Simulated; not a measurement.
# Structure of MnAu

MnAu in the orthorhombic space group Cmmm, a = 6.311 Å, b = 6.604 Å and c = 2.949 Å. This is the relaxed structure, by PBEsol.

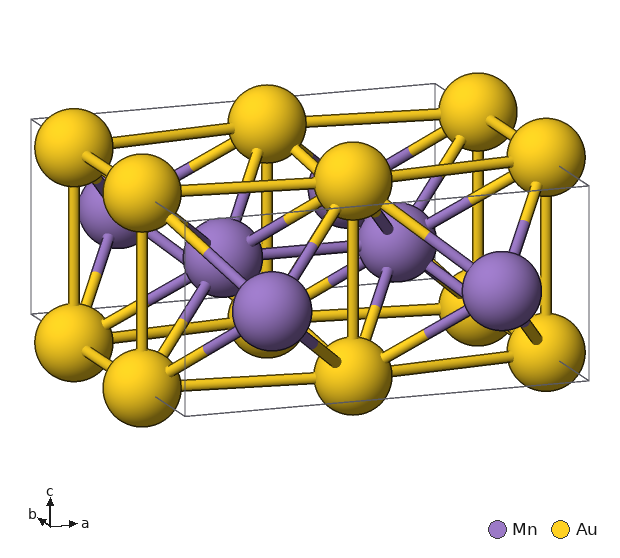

The frame is the conventional cell.

Around each Mn lie eight Au and three Mn, nine at 2.72–2.74 Å and two at 2.95 Å. Around each Au lie eight Mn and five Au, 11 at 2.72–2.95 Å and two at 3.18 Å.

The conventional cell holds 4 formula units in 122.9 Å³, which makes a density of 13.61 g/cm³. Whether MnAu takes this structure at room conditions isn't tested here.

Cost of the run (cell relaxation, PBEsol, spin-polarised, MnAu, 8 atoms, k-mesh 8×8×6, cutoff 420 eV): 97 s of wall time on 4 threads of Arm Neoverse V1, shared host.
